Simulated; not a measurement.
# TlBi₂: electron–phonon coupling and the meshes behind it

TlBi₂ in the hexagonal space group P6/mmm, a = 5.627 Å and c = 3.345 Å. Computed with PBEsol. λ is the coupling constant of electrons and phonons, and the mesh of the coupling is the one on which the scattering of electrons was summed.

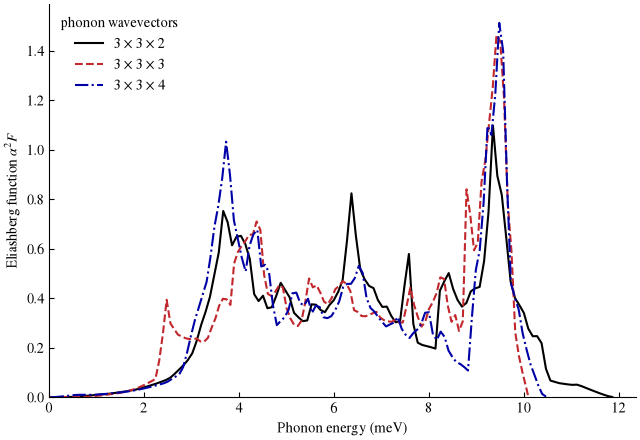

| phonon wavevectors | k-points | mesh of the coupling | λ | mean resistivity at 300 K (μΩ cm) |
| --- | --- | --- | --- | --- |
| 3 × 3 × 2 | 6 × 6 × 6 | 8 × 8 × 12 | 1.210 | 22.9 |
| 3 × 3 × 3 | 6 × 6 × 9 | 8 × 8 × 12 | 1.249 | 23.7 |
| 3 × 3 × 4 | 9 × 9 × 12 | 12 × 12 × 16 | 1.265 | 23.7 |

From the coarsest to the finest set of meshes λ goes from 1.210 to 1.265; the last step changes it by 1.3 %. The table tells which of the meshes change from run to run. Halving the mesh of the coupling within the last run changes λ by 11 %, so it is settled no better than that. How far the last value still is from that of endlessly fine meshes can't be read off these runs.

Spin–orbit coupling is left out; with Bi and Tl in the crystal it can change these values noticeably.

Measured cost of the runs behind these results (DFPT phonons and electron-phonon coupling, PBEsol, TlBi2, 3 atoms, cutoff 420 eV), all on 1 × NVIDIA GB200 (shared by up to 2 runs) with 16 threads of Arm Neoverse V2, shared host:

| k-mesh | q-mesh | dense mesh | wall time |
| --- | --- | --- | --- |
| 6×6×6 | 3×3×2 | 8×8×12 | 20 s |
| 6×6×9 | 3×3×3 | 8×8×12 | 27 s |
| 9×9×12 | 3×3×4 | 12×12×16 | 71 s |
